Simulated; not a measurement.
# Zn2SeS: the cost of one run

Program: an electronic-structure code. Level of theory: DFT LDA, scalar-relativistic, plane waves, PAW. These are calculated values, not measurements.

### Step 1. Starting point

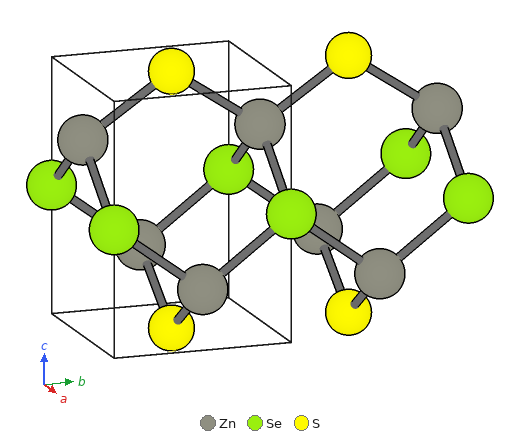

Start, viewed slightly off an axis; zinc grey, selenium green, sulfur yellow. 1×2×1 cells are drawn. Atoms on the faces are drawn again on the opposite ones.

As a file:

```cif
data_structure
_symmetry_space_group_name_H-M 'P 1'
_symmetry_Int_Tables_number 1
_cell_length_a 3.9093
_cell_length_b 3.9093
_cell_length_c 5.5221
_cell_angle_alpha 90.000
_cell_angle_beta 90.000
_cell_angle_gamma 90.000
_cell_volume 84.39
loop_
_atom_site_label
_atom_site_type_symbol
_atom_site_fract_x
_atom_site_fract_y
_atom_site_fract_z
_atom_site_occupancy
Zn1 Zn 0.50000 0.00000 0.76306 1
Zn2 Zn 0.00000 0.50000 0.23694 1
Se1 Se 0.00000 0.00000 0.50000 1
S1 S 0.50000 0.50000 0.00000 1
```

The structure comes from the Materials Project (structure only).

### Step 2. Quick check of gap, pressure and forces

input.yaml

```yaml
crystal:
  lattice:
    - [3.90928706, 0.0, 0.0]
    - [0.0, 3.90928706, 0.0]
    - [0.0, 0.0, 5.52211514]
  atoms:
    - { symbol: Zn, position: [0.5, 0.0, 0.76306363] }
    - { symbol: Zn, position: [0.0, 0.5, 0.23693637] }
    - { symbol: Se, position: [0.0, 0.0, 0.5] }
    - { symbol: S, position: [0.5, 0.5, 0.0] }
basis:
  ecutwfc: 420
kpoints:
  mp_grid: { grid: [6, 6, 4] }
hamiltonian:
  xc: lda
scf:
  occupations: { method: gaussian, width: 0.1 }
output:
  forces: true
  stress: true
  eigenvalues: true
```

What time and memory should one allow on 1 thread of an x86-64 CPU, shared host?

About 3.3 s, with a peak of 0.44 GiB.
